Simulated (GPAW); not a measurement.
# The band structure of CsBr

CsBr in the cubic space group Pm3̄m, a = 4.286 Å. The bands below were computed with LDA in GPAW (a plane-wave cutoff of 450 eV). Dots are the computed points. Zero is the top of the valence band.

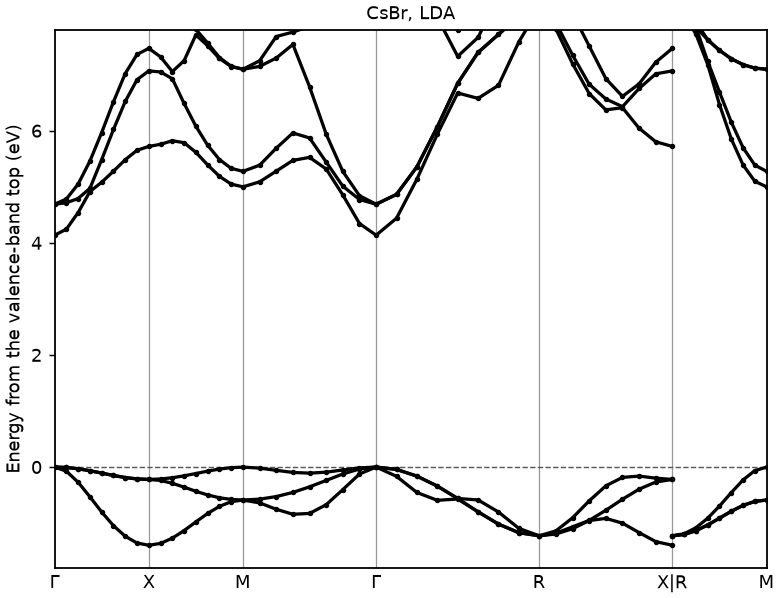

Both band edges lie at Γ on this path. The gap is 4.14 eV and direct on this path, to within 0.01 eV. Another maximum, at M, lies only 2 meV lower. The uppermost set of filled bands, three in number, spans 1.4 eV on these lines. LDA as a rule gives too small a gap, so the measured one is probably larger. Spin–orbit coupling isn't included.

| point | highest filled (eV) | lowest empty (eV) | difference (eV) |
| --- | --- | --- | --- |
| Γ | 0.00 | 4.14 | 4.14 |
| X | −0.22 | 5.72 | 5.94 |
| M | 0.00 | 5.00 | 5.00 |
| R | −1.23 | 8.19 | 9.42 |

Some of these levels lie outside the frame of the plot.

Measured cost of this study's runs, whether or not they are used above (GPAW, LDA, CsBr, 2 atoms, cutoff 450 eV), all on 4 MPI ranks of Arm Neoverse N1, shared host:

| run | k-mesh | wall time |
| --- | --- | --- |
| SCF | 6×6×6 | 8 s |
| bands | – | 12 s |

Each time is that of one step. Some steps read the files of earlier runs, which need not all be listed here.
